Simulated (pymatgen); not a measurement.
# From powder lines to a crystal structure

Potassium, with a density of 0.91 g/cm³, gives this powder pattern with X-rays of 0.7293 Å. What is its structure?

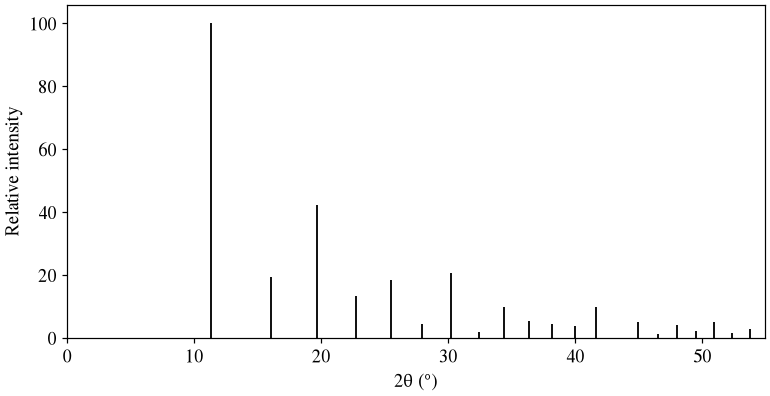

## Solution

1. With X-rays of 0.7293 Å the first seven lines stand at 2θ = 11.33°, 16.05°, 19.69°, 22.77°, 25.50°, 27.98° and 30.27°. Their sin² θ stand to each other as 2, 4, 6, 8, 10, 12 and 14, sums of three squares. Only even sums occur, and they can't be halved, since 7 isn't a sum of three squares, so the lattice is body-centred cubic, with a = 5.225 Å.
2. An atom weighs 39.1 g/mol. With the density of 0.91 g/cm³ the cell holds ρa³N_A/M = 2.00 of them, so two.
3. Two atoms a cell is one on each lattice point, so nothing is left to place.

Potassium is body-centred cubic, space group Im3̄m, a = 5.225 Å. Each atom has eight neighbours at √3a/2 = 4.52 Å. (The pattern is a simulation.)

Cost of the run (pymatgen, X-ray powder pattern, K): 2.9 s of wall time on 1 thread of Arm Neoverse N1, shared host.
